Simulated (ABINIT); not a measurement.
# Quasiparticle gap of MgTe (Fm-3m) in ABINIT, part 3 of 3

How does a plane-wave GW calculation on MgTe (Fm-3m) run from the first input to the gap?

ABINIT 10.8.3; LDA and many-body steps on it, plane waves. Known limits of the many-body steps: not at the basis limit; no spin-orbit coupling; coarse k mesh.

So far. Step 4 (Empty states on the mesh, 4×4×4 mesh, 88 bands): On this mesh the gap is 0.356 eV. Step 5 (Screening, 4×4×4 mesh, 80 bands, screening to 130.6 eV): Local fields lower ε∞ by 13 %. On a Γ-centred mesh this coarse the value itself is usually too large, while a short band sum pulls it down.

## 6. Self-energy, 4×4×4 mesh, 80 bands, screening to 130.6 eV

The self-energy is evaluated for the states that the input lists, and the levels follow from it, in one-shot runs by the linearised quasiparticle equation.

This step: G0W0 on LDA, plane waves, norm-conserving pseudopotentials.

run.abi

```
acell 3*1.0 Angstrom
rprim 
  -0.000000000000 2.972395220000 2.972395220000
  2.972395220000 0.000000000000 2.972395220000
  2.972395220000 2.972395220000 0.000000000000
ntypat 2
znucl 12 52
natom 2
typat 1 2
xred 
  0.000000000000 0.000000000000 0.000000000000
  0.500000000000 0.500000000000 0.500000000000
pp_dirpath "pseudos"
pseudos "Mg.upf, Te.upf"
ecut 39
ngkpt 4 4 4
nshiftk 1
shiftk 0 0 0
kptopt 1
chksymbreak 0
istwfk *1
occopt 1
irdwfk 1
optdriver 4
nband 80
gwcalctyp 0
ecutsigx 39
symsigma 1
nkptgw 2
kptgw 
  0.0000000000 0.0000000000 0.0000000000
  0.5000000000 0.5000000000 0.0000000000
bdgw 
  15 21
  16 19
ecuteps 4.8
irdscr 1
ppmodel 1
indata_prefix "in"
outdata_prefix "out"
tmpdata_prefix "tmp"
```

Run with:

```
OMP_NUM_THREADS=1 mpirun -n 8 abinit run.abi > log
```

Numbers of over 12 decimals in the logs are rounded to 6 here.

Log:

```text
.Version 10.8.3 of ABINIT. v10.8.2 released Aug 2026.

 Symmetries : space group Fm -3 m (#225); Bravais cF (face-center cubic)
[... echo of the input left out ...]
== DATASET  1 ==================================================================
-   mpi_nproc: 8, omp_nthreads: 1 (-1 if OMP is not activated)

--- !DatasetInfo
iteration_state: {dtset: 1, }
dimensions: {natom: 2, nkpt: 8, mband: 80, nsppol: 1, nspinor: 1, nspden: 1, mpw: 4156, }
cutoff_energies: {ecut:  39.0, pawecutdg:  -1.0, }
electrons: {nelect:   3.40000000E+01, charge:   0.00000000E+00, occopt:   1.00000000E+00, tsmear:   1.00000000E-02, }

 SIGMA: Calculation of the GW corrections

 Based on a program developped by R.W. Godby, V. Olevano, G. Onida, and L. Reining.
 Incorporated in ABINIT by V. Olevano, G.-M. Rignanese, and M. Torrent.
.Using double precision arithmetic ; gwpc =  8

[... cell and pseudopotentials left out ...]
--------------------------------------------------------------------------------

 ==== K-mesh for the wavefunctions ====
 Number of points in the irreducible wedge :     8
[... list of points left out ...]
 Together with 48 symmetry operations and time-reversal symmetry
 yields    64 points in the full Brillouin Zone.

 ==== Q-mesh for screening function ====
 Number of points in the irreducible wedge :     8
[... list of points left out ...]
 Together with 48 symmetry operations and time-reversal symmetry
 yields    64 points in the full Brillouin Zone.

 vcoul_init : cutoff-mode = AUXILIARY_FUNCTION
 q-points for optical limit:   1
     1)      0.000010    0.000020    0.000030
 setmesh: FFT mesh size selected  =    45x   45x   45
          total number of points  =        91125

 Number of electrons calculated from density =   34.0000; Expected =   34.0000
 average of density, n =  0.095925
 r_s =    1.3552
 omega_plasma =   29.8760 [eV]

 === KS Band Gaps ===
  >>>> For spin  1
   Minimum direct gap =   2.0004 [eV], located at k-point      :   0.0000  0.0000  0.0000
   Fundamental gap    =   0.3557 [eV], Top of valence bands at :   0.0000  0.0000  0.0000
                                       Bottom of conduction at :   0.5000  0.5000  0.0000
 SIGMA fundamental parameters:
 PLASMON POLE MODEL  1
 number of plane-waves for SigmaX                 4111
 number of plane-waves for SigmaC and W            169
 number of plane-waves for wavefunctions          4111
 number of bands                                    80
 number of independent spin polarizations            1
 number of spinorial components                      1
 number of k-points in IBZ                           8
 number of q-points in IBZ                           8
 number of symmetry operations                      48
 number of k-points in BZ                           64
 number of q-points in BZ                           64
 number of frequencies for dSigma/dE                 9
 frequency step for dSigma/dE [eV]                0.25
 number of omega for Sigma on real axis              0
 max omega for Sigma on real axis  [eV]           0.00
 zcut for avoiding poles [eV]                     0.10

 EPSILON^-1 parameters (SCR file):
 dimension of the eps^-1 matrix on file            169
 dimension of the eps^-1 matrix used               169
 number of plane-waves for wavefunctions          4111
 number of bands                                    80
 number of q-points in IBZ                           8
 number of frequencies                               2
 number of real frequencies                          1
 number of imag frequencies                          1

 matrix elements of self-energy operator (all in [eV])

 Perturbative Calculation

--- !SelfEnergy_ee
iteration_state: {dtset: 1, }
kpoint     : [   0.000,    0.000,    0.000, ]
spin       : 1
KS_gap     :    2.000
QP_gap     :    3.083
Delta_QP_KS:    1.082
data: !SigmaeeData |
     Band     E0 <VxcDFT>   SigX SigC(E0)      Z dSigC/dE  Sig(E)    E-E0       E
       15   5.424 -13.278 -14.991   1.397   0.794  -0.260 -13.528  -0.250   5.173
       16   5.424 -13.278 -14.991   1.397   0.794  -0.260 -13.528  -0.250   5.173
       17   5.424 -13.278 -14.991   1.397   0.794  -0.260 -13.528  -0.250   5.173
       18   7.424 -12.181  -7.475  -3.673   0.806  -0.241 -11.349   0.832   8.256
       19  11.498  -9.045  -4.337  -4.210   0.802  -0.248  -8.646   0.400  11.898
       20  11.498  -9.045  -4.337  -4.210   0.802  -0.248  -8.646   0.400  11.898
       21  11.498  -9.045  -4.337  -4.210   0.802  -0.248  -8.646   0.400  11.898

--- !SelfEnergy_ee
iteration_state: {dtset: 1, }
kpoint     : [   0.500,    0.500,    0.000, ]
spin       : 1
KS_gap     :    2.163
QP_gap     :    3.069
Delta_QP_KS:    0.906
data: !SigmaeeData |
     Band     E0 <VxcDFT>   SigX SigC(E0)      Z dSigC/dE  Sig(E)    E-E0       E
       16   3.617 -11.998 -14.351   1.800   0.785  -0.275 -12.432  -0.434   3.183
       17   3.617 -11.998 -14.351   1.800   0.785  -0.275 -12.432  -0.434   3.183
       18   5.780 -10.268  -6.452  -3.228   0.803  -0.245  -9.796   0.472   6.251
       19   8.541  -8.367  -4.271  -3.757   0.810  -0.235  -8.093   0.274   8.815

== END DATASET(S) ==============================================================
================================================================================

 -outvars: echo values of variables after computation  --------
           etotal      0.0000000000E+00
            nband          80
             nkpt           8
          spgroup         225
 [... the other variables as echoed above ...]

 Calculation completed.
```

It took 5 s on 8 MPI ranks of Arm Neoverse V1, shared host; peak memory 1.6 GiB; 39 s of CPU time.

Numbers from this step:

```
G0W0 gap on the points computed              : 1.078 eV
starting gap on the mesh                     : 0.3557 eV
k of the valence top                         : 0, 0, 0
k of the conduction bottom                   : 0.5, 0.5, 0
Z at the valence top                         : 0.794
Z at the conduction bottom                   : 0.803
least direct G0W0 gap on the computed points : 3.068 eV
```

The gap on the mesh goes from 0.36 eV to 1.08 eV, a correction of +0.72 eV.

Limits: finite bands, cutoff and mesh; no spin-orbit coupling; coarse k mesh. v1 is the top filled band, c1 the lowest empty one. The levels before and after the correction (eV, zero at the valence-band top of each column):

|  | conduction bottom | valence top |
| --- | --- | --- |
| Kohn-Sham | 0.36 | 0.00 |
| G0W0 | 1.08 | 0.00 |

|  | level | energy (eV) |
| --- | --- | --- |
| Kohn-Sham | Γ v3-v1 | 0.000 |
| Kohn-Sham | Γ c1 | 2.000 |
| Kohn-Sham | Γ c2-c4 | 6.074 |
| Kohn-Sham | (0.5 0.5 0) v2-v1 | -1.807 |
| Kohn-Sham | (0.5 0.5 0) c1 | 0.356 |
| Kohn-Sham | (0.5 0.5 0) c2 | 3.118 |
| G0W0 | Γ v3-v1 | 0.000 |
| G0W0 | Γ c1 | 3.083 |
| G0W0 | Γ c2-c4 | 6.725 |
| G0W0 | (0.5 0.5 0) v2-v1 | -1.990 |
| G0W0 | (0.5 0.5 0) c1 | 1.078 |
| G0W0 | (0.5 0.5 0) c2 | 3.642 |

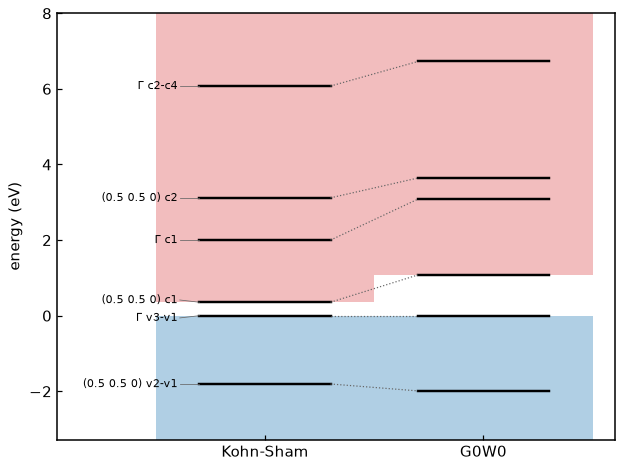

Levels before and after the correction. Shaded: valence and conduction bands.

## 7. Where the time went

Times are wall times on 8 MPI ranks of Arm Neoverse V1, shared host, good to a factor of about two.

| step | time | share | memory (GiB) |
| --- | --- | --- | --- |
| ground state | 8.8 s | 18 % | 0.63 |
| bands along the symmetry lines | 12 s | 24 % | 0.58 |
| empty states on the mesh | 9.9 s | 20 % | 0.58 |
| screening | 14 s | 29 % | 1.5 |
| self-energy | 5 s | 10 % | 1.6 |

## 8. What came out

```yaml
lda_gap: 0.35 eV, indirect
g0w0_gap_on_the_mesh: 1.08 eV
gw_settings: 4×4×4 mesh, 80 bands, screening to 130.6 eV, Godby-Needs plasmon pole
known_limits: not at the basis limit; no spin-orbit coupling; coarse k mesh
```

What this shows: G0W0 moves the gap on the mesh from 0.36 eV to 1.08 eV (+0.72 eV), with Z of 0.79 and 0.80 at the edges. Local fields lower the RPA ε∞ on this mesh from 15.53 to 13.56; a Γ-centred mesh this coarse tends to raise both, most where the direct gap is narrow, while a short band sum lowers them. Only 2 of the mesh's irreducible points were corrected, so a valley elsewhere could overtake. Bands and cutoff are finite, so the gap is not at the basis limit. The miss can reach some tenths of an eV and take either sign; the mesh is an error of its own. In the G0W0 run levels were corrected at 2 k points alone, so a gap called «on the mesh» is the least over those, and an edge elsewhere would be missed. The 4×4×4 mesh is coarse for this cell, which bears on the long-range parts of exchange and screening. The many-body steps are scalar-relativistic: spin-orbit coupling is not in them.

[Paths, hosts, dates, memory and timing lines, banners, echoed tables and standing remarks are left out of the program output.]

[Logs are printed without paths, hosts, clocks, repeated set-up lines and the standing remarks that a program may print on its own settings, such as how far it seeks lower states.]

[Runs of the session that timed out or met a known fault of the program may be left out.]

[Hosts, paths, dates, database ids (printed as entryN), source tags and the programs' standing remarks are cut or masked in the printed files.]

[G0W0 gaps are taken among the corrected bands and points alone; a level outside them can change the order at an edge.]

[Where the unnamed code stands beside ABINIT at settings called matched, ABINIT's density can come from a denser mesh and the files from another edition; pairs whose starting gaps differed by over 0.03 eV were left out, so agreement reads better than it is.]
